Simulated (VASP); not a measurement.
## BaTiO3 with AM05: from relaxation to properties

What structure and properties does AM05 give BaTiO3, and how near are they to the measured ones? The steps: full relaxation (AM05), density, ELF and potential (AM05), bands along the symmetry lines (AM05), density of states (AM05), zone-centre phonons (AM05), dielectric tensor and Born charges (AM05), independent-particle dielectric function (AM05), bands along the symmetry lines (AM05 + SOC) and bands along the symmetry lines (HSE06). The start is a cell from a database of measured crystal structures.

Main program and level: VASP 6.6.1; AM05; plane waves and PAW (Ba_sv, Ti_sv, O), in the first sound run; inputs show where later runs differ.

The experiments to compare with:

“X-ray diffractometry for the structure determination of a submicrometre single powder grain” (2009, pmc:2678016) reports for BaTiO3, tetragonal perovskite, by single-grain synchrotron X-ray diffraction (single powder grain about 600 x 600 x 300 nm on glass fibre, 300 K): lattice constant a (a of tetragonal cell) 3.9905 ± 0.0013 Å [single submicrometre grain (600 x 600 x 300 nm), not a bulk crystal; possible size effect].

The database entry behind the starting cell differs from later determinations by our own check (c/a about 0.6 % short), so it need not match the best structure at ambient conditions.

## (1) The starting structure

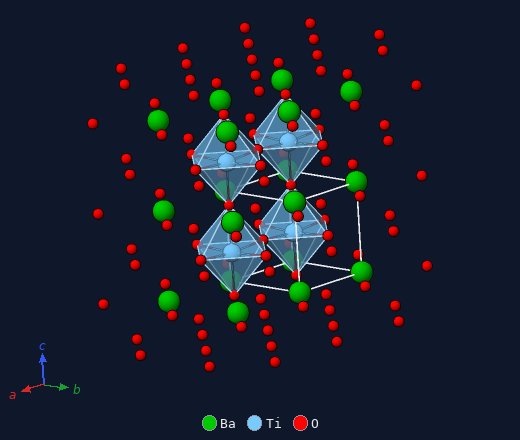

The cell as given, slightly off an axis (barium green, titanium blue, oxygen red). 2×1×2 cells are drawn. Some periodic images of atoms are drawn too.

Structure file:

```
Ba Ti O
1.0
     3.99980    0.00000    0.00000
     0.00000    3.99980    0.00000
     0.00000    0.00000    4.01800
Ba Ti O
1 1 3
Direct
  0.00000 0.00000 0.00000
  0.50000 0.50000 0.49000
  0.50000 0.50000 0.01900
  0.50000 0.00000 0.51700
  0.00000 0.50000 0.51700
```

## (2) Full relaxation (AM05)

The start need not lie at this functional's minimum. ISIF = 3 frees volume, shape and positions, and EDIFFG sets the threshold on forces and stress at which the search stops. AM05 is built from the electron gas and the surface model, and does well on lattice constants.

File INCAR:

```
SYSTEM = BaTiO3
PREC = Accurate
ENCUT = 520
EDIFF = 1E-06
NELM = 100
ISMEAR = 0
SIGMA = 0.05
LREAL = .FALSE.
ALGO = Normal
GGA = AM
NBANDS = 26
LASPH = .TRUE.
LORBIT = 11
LWAVE = .FALSE.
LCHARG = .FALSE.
KPAR = 4
IBRION = 2
NSW = 60
ISIF = 3
EDIFFG = -0.01
```

File POSCAR:

```
BaTiO3
1.0
    3.9998000000      0.0000000000      0.0000000000
    0.0000000000      3.9998000000      0.0000000000
    0.0000000000      0.0000000000      4.0180000000
Ba Ti O
1 1 3
Direct
    0.0000000000      0.0000000000      0.0000000000
    0.5000000000      0.5000000000      0.4900000000
    0.5000000000      0.5000000000      0.0190000000
    0.5000000000      0.0000000000      0.5170000000
    0.0000000000      0.5000000000      0.5170000000
```

File KPOINTS:

```
Automatic mesh
0
Gamma
6 6 6
0 0 0
```

PAW data sets: Ba_sv, Ti_sv and O (PBE family, release 64).

Command:

```
$ mpirun -np 4 vasp_std
```

The log of the run:

```text
[banner, memory and clock lines left out]
running    4 mpi-ranks, on    1 nodes
 distrk:  each k-point on    1 cores,    4 groups
 distr:  one band on    1 cores,    1 groups

 POSCAR found type information on POSCAR BaTiO
 POSCAR found :  3 types and       5 ions
|                                                                             |
|               ----> ADVICE to this user running VASP <----                  |
|                                                                             |
|     You enforced a specific xc type in the INCAR file but a different       |
|     [... a line on the potential file left out ...]
|     I HOPE YOU KNOW WHAT YOU ARE DOING!                                     |
|                                                                             |

 LDA part: xc-table for (Slater+PW92), standard interpolation
 POSCAR, INCAR and KPOINTS ok, starting setup
 FFT: planning ... GRIDC
 FFT: planning ... GRID_SOFT
 FFT: planning ... GRID
 WAVECAR not read
 entering main loop
       N       E                     dE             d eps       ncg     rms          rms(c)
DAV:   1     0.444553062260E+03    0.44455E+03   -0.21060E+04  2080   0.167E+03
DAV:   2    -0.159887564865E+01   -0.44615E+03   -0.43165E+03  2388   0.452E+02
DAV:   3    -0.487627687308E+02   -0.47164E+02   -0.46876E+02  2976   0.143E+02
DAV:   4    -0.508394051068E+02   -0.20766E+01   -0.20733E+01  3056   0.269E+01
DAV:   5    -0.509067682714E+02   -0.67363E-01   -0.67350E-01  2876   0.359E+00    0.227E+01
DAV:   6    -0.409490054120E+02    0.99578E+01   -0.59912E+01  3036   0.700E+01    0.975E+00
DAV:   7    -0.409353487847E+02    0.13657E-01   -0.10454E+01  2750   0.231E+01    0.658E+00
DAV:   8    -0.407647500363E+02    0.17060E+00   -0.99356E-01  2658   0.928E+00    0.267E+00
DAV:   9    -0.407901759358E+02   -0.25426E-01   -0.24318E-01  2806   0.321E+00    0.111E+00
DAV:  10    -0.407798262652E+02    0.10350E-01   -0.86395E-02  2714   0.260E+00    0.518E-01
DAV:  11    -0.407771825838E+02    0.26437E-02   -0.16166E-02  3206   0.107E+00    0.140E-01
DAV:  12    -0.407770508989E+02    0.13168E-03   -0.34481E-03  2668   0.592E-01    0.103E-01
DAV:  13    -0.407769467364E+02    0.10416E-03   -0.30904E-04  2766   0.144E-01    0.233E-02
DAV:  14    -0.407769457718E+02    0.96459E-06   -0.49351E-05  2604   0.457E-02    0.200E-02
DAV:  15    -0.407769451073E+02    0.66445E-06   -0.29486E-06  2022   0.150E-02
   1 F= -.40776945E+02 E0= -.40776945E+02  d E =-.407769E+02
 curvature:   0.00 expect dE= 0.000E+00 dE for cont linesearch  0.000E+00
 trial: gam= 0.00000 g(F)=  0.101E-01 g(S)=  0.879E-02 ort = 0.000E+00 (trialstep = 0.100E+01)
 search vector abs. value=  0.189E-01
 bond charge predicted
       N       E                     dE             d eps       ncg     rms          rms(c)
DAV:   1    -0.408280929545E+02   -0.51147E-01   -0.44375E+00  2186   0.206E+01    0.208E+00
DAV:   2    -0.407913725896E+02    0.36720E-01   -0.27385E-01  2466   0.416E+00    0.834E-01
DAV:   3    -0.407819363167E+02    0.94363E-02   -0.60840E-02  2430   0.160E+00    0.163E-01
DAV:   4    -0.407825290690E+02   -0.59275E-03   -0.10475E-02  2624   0.532E-01    0.157E-01
DAV:   5    -0.407826524160E+02   -0.12335E-03   -0.71114E-04  3110   0.219E-01    0.108E-01
DAV:   6    -0.407831125337E+02   -0.46012E-03   -0.74947E-04  3110   0.146E-01    0.632E-02
DAV:   7    -0.407832466098E+02   -0.13408E-03   -0.27791E-04  2940   0.112E-01    0.766E-03
DAV:   8    -0.407832498803E+02   -0.32705E-05   -0.23939E-05  2608   0.274E-02    0.612E-03
DAV:   9    -0.407832517751E+02   -0.18948E-05   -0.28923E-06  2312   0.118E-02    0.214E-03
DAV:  10    -0.407832519107E+02   -0.13562E-06   -0.64339E-07  1362   0.540E-03
   2 F= -.40783252E+02 E0= -.40783252E+02  d E =-.630680E-02
[... from here on, the cycles between the ionic steps are left out ...]
   3 F= -.40784133E+02 E0= -.40784133E+02  d E =-.718804E-02
   4 F= -.40789774E+02 E0= -.40789774E+02  d E =-.564043E-02
   5 F= -.40792255E+02 E0= -.40792255E+02  d E =-.812214E-02
   6 F= -.40794575E+02 E0= -.40794575E+02  d E =-.231972E-02
   7 F= -.40794595E+02 E0= -.40794595E+02  d E =-.233950E-02
   8 F= -.40796429E+02 E0= -.40796429E+02  d E =-.183409E-02
   9 F= -.40796531E+02 E0= -.40796531E+02  d E =-.193627E-02
  10 F= -.40796526E+02 E0= -.40796526E+02  d E =-.193165E-02
  11 F= -.40796531E+02 E0= -.40796531E+02  d E =-.193663E-02
  12 F= -.40797053E+02 E0= -.40797053E+02  d E =-.521653E-03
  13 F= -.40797213E+02 E0= -.40797213E+02  d E =-.682066E-03
  14 F= -.40797233E+02 E0= -.40797233E+02  d E =-.702064E-03
  15 F= -.40797397E+02 E0= -.40797397E+02  d E =-.163799E-03
  16 F= -.40797395E+02 E0= -.40797395E+02  d E =-.162023E-03
  17 F= -.40797401E+02 E0= -.40797401E+02  d E =-.167778E-03
  18 F= -.40797401E+02 E0= -.40797401E+02  d E =-.167860E-03
  19 F= -.40797401E+02 E0= -.40797401E+02  d E =-.167567E-03
 curvature:  -1.81 expect dE=-0.290E-04 dE for cont linesearch -0.539E-07
 ZBRENT: accuracy reached
 trial: gam= 0.03891 g(F)=  0.128E-04 g(S)=  0.323E-05 ort = 0.350E-05 (trialstep = 0.108E+01)
 search vector abs. value=  0.170E-04
 bond charge predicted
       N       E                     dE             d eps       ncg     rms          rms(c)
DAV:   1    -0.407974088445E+02   -0.79645E-05   -0.48500E-03  2080   0.479E-01    0.219E-02
DAV:   2    -0.407974114388E+02   -0.25942E-05   -0.10232E-04  2304   0.738E-02    0.165E-02
DAV:   3    -0.407974090821E+02    0.23567E-05   -0.74690E-06  2812   0.246E-02    0.798E-03
DAV:   4    -0.407974080469E+02    0.10352E-05   -0.40613E-06  2220   0.174E-02    0.255E-03
DAV:   5    -0.407974079795E+02    0.67334E-07   -0.56620E-07  1414   0.693E-03
  20 F= -.40797408E+02 E0= -.40797408E+02  d E =-.693794E-05
 trial-energy change:   -0.000007  1 .order   -0.000007   -0.000017    0.000003
 step:   0.9221(harm=  0.9221)  dis= 0.00063  next Energy=   -40.797409 (dE=-0.747E-05)
 reached required accuracy - stopping structural energy minimisation
```

The job ended after 5 min (4 MPI ranks of Intel Xeon Platinum 8259CL at 2.50GHz (Skylake/Cascade Lake), shared host; peak memory 0.98 GiB; 19 min of CPU time).

Lines that name or quote the potential files are left out of all logs, and their timing lines are given in words.

Parts of OUTCAR (step 2):

```text
ion  position               nearest neighbor table
   1  0.000  0.000  0.000-   4 2.79   5 2.79   5 2.79   4 2.79   3 2.83   3 2.83   3 2.83   3 2.83
                             4 2.88   5 2.88   5 2.88   4 2.88   2 3.45   2 3.45   2 3.45   2 3.45
   2  0.500  0.500  0.490-   3 1.89   4 2.00   5 2.00   4 2.00   5 2.00   3 2.13   1 3.45   1 3.45
                             1 3.45   1 3.45   1 3.49   1 3.49   1 3.49   1 3.49
   3  0.500  0.500  0.019-   2 1.89   2 2.13   1 2.83   1 2.83   1 2.83   1 2.83
   4  0.500  0.000  0.517-   2 2.00   2 2.00   1 2.79   1 2.79   1 2.88   1 2.88
   5  0.000  0.500  0.517-   2 2.00   2 2.00   1 2.79   1 2.79   1 2.88   1 2.88

  LATTYP: Found a simple tetragonal cell.
 ALAT       =     3.9998000000
 C/A-ratio  =     1.0045502275

 Subroutine GETGRP returns: Found  8 space group operations
 (whereof  8 operations were pure point group operations)

The static configuration has the point symmetry C_4v.

 Found     40 irreducible k-points:

   k-points           NKPTS =     40   k-points in BZ     NKDIM =     40   number of bands    NBANDS=     26

   dimension x,y,z NGX =    30 NGY =   30 NGZ =   30
   dimension x,y,z NGXF=    60 NGYF=   60 NGZF=   60

   ENCUT  =  520.0 eV  38.22 Ry    6.18 a.u.   7.44  7.44  7.47*2*pi/ulx,y,z

   NELECT =      40.0000    total number of electrons

 k-points in reciprocal lattice and weights: Automatic mesh
   0.00000000  0.00000000  0.00000000       0.005
   0.16666667  0.00000000  0.00000000       0.019
   0.33333333  0.00000000  0.00000000       0.019
   0.50000000  0.00000000  0.00000000       0.009
   0.16666667  0.16666667  0.00000000       0.019
   0.33333333  0.16666667  0.00000000       0.037
   0.50000000  0.16666667  0.00000000       0.019
   0.33333333  0.33333333  0.00000000       0.019
   0.50000000  0.33333333  0.00000000       0.019
[...]
0.50000000  0.33333333  0.50000000       0.019
   0.50000000  0.50000000  0.50000000       0.005

 average (electrostatic) potential at core
       1 -32.8112       2 -76.4683       3 -69.7642       4 -69.5064       5 -69.5064

 E-fermi :   4.1666

 k-point     1 :       0.0000    0.0000    0.0000
  band No.  band energies     occupation
    ...
     16       2.2502      2.00000
     17       2.5418      2.00000
     18       3.1451      2.00000
     19       3.3464      2.00000
     20       3.3464      2.00000
     21       5.6062      0.00000
     22       6.1158      0.00000
     23       6.1158      0.00000
     24       7.9755      0.00000
     25       8.1277      0.00000
    ...

 k-point     2 :       0.1667    0.0000    0.0000
  band No.  band energies     occupation
    ...
     16       2.0541      2.00000
     17       2.4013      2.00000
     18       2.7876      2.00000
     19       3.0540      2.00000
     20       3.1854      2.00000
     21       6.0724      0.00000
     22       6.2016      0.00000
     23       6.2878      0.00000
     24       8.0870      0.00000
     25       8.6663      0.00000
    ...

 k-point     3 :       0.3333    0.0000    0.0000
  band No.  band energies     occupation
    ...
     16       1.8688      2.00000
     17       2.0099      2.00000
     18       2.2516      2.00000
     19       2.6408      2.00000
     20       2.8233      2.00000
     21       6.1854      0.00000
     22       6.9920      0.00000
     23       7.0105      0.00000
     24       8.0683      0.00000
     25       9.4112      0.00000
    ...

  Total        0.0018766      0.0018766      0.0207483      0.0000000      0.0000000      0.0000000
  in kB        0.0465113      0.0465113      0.5142414      0.0000000      0.0000000      0.0000000
  external PRESSURE =       0.2024213 kB  Pullay stress =       0.0000000 kB

  energy-cutoff  :      520.00
  volume of cell :       64.64
      direct lattice vectors                 reciprocal lattice vectors
     3.967350669  0.000000000  0.000000000     0.252057376  0.000000000  0.000000000
     0.000000000  3.967350669 -0.000000000     0.000000000  0.252057376  0.000000000
     0.000000000 -0.000000000  4.106995582     0.000000000  0.000000000  0.243486992

 POSITION                                       TOTAL-FORCE (eV/Angst)
 -----------------------------------------------------------------------------------
      3.96735     -0.00000      4.08983        -0.000000     -0.000000      0.001510
      1.98368      1.98368      1.96185        -0.000000     -0.000000      0.004664
      1.98368      1.98368      0.13917        -0.000000      0.000000     -0.002632
      1.98368     -0.00000      2.12662        -0.000000      0.000000     -0.001771
      0.00000      1.98368      2.12662         0.000000      0.000000     -0.001771
 -----------------------------------------------------------------------------------
    total drift:                                0.000000      0.000000     -0.000303

  FREE ENERGIE OF THE ION-ELECTRON SYSTEM (eV)
  ---------------------------------------------------
  free  energy   TOTEN  =       -40.7974079795 eV

  energy  without entropy=      -40.7974079795  energy(sigma->0) =      -40.79740798

 reached required accuracy - stopping structural energy minimisation

 total charge
# of ion       s       p       d       tot
------------------------------------------
    1        2.002   5.639   0.330   7.971
    2        2.223   6.281   1.789  10.292
    3        1.567   3.452   0.000   5.018
    4        1.560   3.455   0.000   5.015
    5        1.560   3.455   0.000   5.015
--------------------------------------------------
tot          8.912  22.282   2.119  33.313

[... 3 further parts left out ...]
```

The gap is read on the k-mesh alone, so it is an upper bound where the band edges lie off the mesh. Harder data sets than Ba_sv exist (the GW ones), and pressures, volumes and forces can shift noticeably with them. The PAW data sets were made with PBE, which is usual practice but a small mismatch for other functionals. The run keeps the 8 symmetry operations of its start, so it cannot find a distortion of lower symmetry.

The steps of the relaxation:

```
step  energy less that of the first step (eV)  largest force (eV/Å)  pressure (GPa)  volume (Å³)
   1                                   0.0000                0.3762           -1.30        64.28
   2                                  -0.0063                0.0820            1.77        63.31
   3                                  -0.0072                0.1658            0.96        63.56
   4                                  -0.0128                0.1082            0.61        63.85
   5                                  -0.0153                0.1246            0.27        64.27
   6                                  -0.0176                0.1021           -0.60        64.66
   7                                  -0.0177                0.1058           -0.65        64.69
   8                                  -0.0195                0.0851           -0.01        64.52
   9                                  -0.0196                0.0841            0.17        64.46
  10                                  -0.0196                0.0840            0.25        64.45
  11                                  -0.0196                0.0843            0.24        64.46
  12                                  -0.0201                0.0583            0.12        64.55
  13                                  -0.0203                0.0638           -0.06        64.69
  14                                  -0.0203                0.0574           -0.05        64.65
  15                                  -0.0205                0.0134           -0.01        64.65
  16                                  -0.0205                0.0151            0.01        64.64
  17                                  -0.0205                0.0136           -0.01        64.64
  18                                  -0.0205                0.0135            0.00        64.64
  19                                  -0.0205                0.0132            0.00        64.64
  20                                  -0.0205                0.0047            0.02        64.64
```

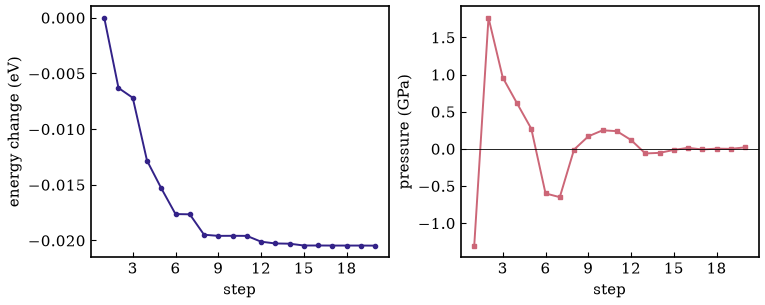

Energy and pressure along the relaxation.

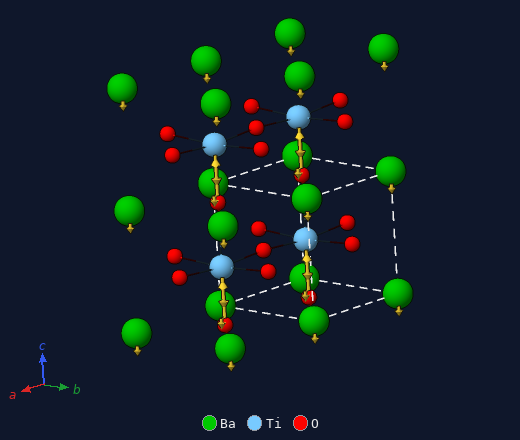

Displacements in the relaxation, exaggerated, measured against the changing cell; the longest in the cell stands for 0.06 Å. 2×1×2 cells are drawn. Some periodic images of atoms are drawn too.

```csv
"conventional cell, symmetrised",before,after,change
a (Å),4.000,3.967,-0.8 %
b (Å),4.000,3.967,-0.8 %
c (Å),4.018,4.107,+2.2 %
volume (Å³/atom),12.86,12.93,+0.6 %
```

The atoms that moved most (Å, as changes of fractional coordinates times the final cell):

| atom | dx | dy | dz | length |
| --- | --- | --- | --- | --- |
| O3 | 0.000 | 0.000 | 0.061 | 0.061 |
| Ti2 | 0.000 | 0.000 | -0.051 | 0.051 |
| Ba1 | 0.000 | 0.000 | -0.017 | 0.017 |

The relaxed structure:

```
Ba Ti O
1.0
     3.96735    0.00000    0.00000
     0.00000    3.96735    0.00000
     0.00000    0.00000    4.10700
Ba Ti O
1 1 3
Direct
  0.00000 0.00000 0.99582
  0.50000 0.50000 0.47768
  0.50000 0.50000 0.03389
  0.50000 0.00000 0.51780
  0.00000 0.50000 0.51780
```

Numbers from this step:

```
electrons                       : 40
bands                           : 26
irreducible k-points            : 40
symmetry operations             : 8
free energy (TOTEN)             : -40.80 eV
Fermi energy                    : 4.167 eV
pressure                        : 0.02024 GPa
metallic                        : no
valence top at k                : 0.5, 0.5, 0.5
conduction bottom at k          : 0, 0, 0
least direct gap at k           : 0, 0, 0
SCF cycles over all ionic steps : 124
gap on the k-mesh               : 1.766 eV
least direct gap on the k-mesh  : 2.260 eV
```

It ends with a largest force of 0.005 eV/Å and a pressure of 0.02 GPa. The volume lies +0.6 % from that of the database's start.

(Part 1 of 5 ends here.)

[Lines on the potential files, build, host, timing and source positions are cut from VASP's logs without a mark.]

[Logs are printed without paths, hosts, clocks, repeated set-up lines and the standing remarks that a program may print on its own settings, such as how far it seeks lower states.]

[Hosts, paths, dates, database ids (printed as entryN), source tags and the programs' standing remarks are cut or masked in the printed files.]

[A measured line is paired with the nearest computed mode of its activity, which favours agreement.]

[In band tables of VASP the shares of atoms and orbitals are scaled to a sum of 1 inside the atoms' spheres.]
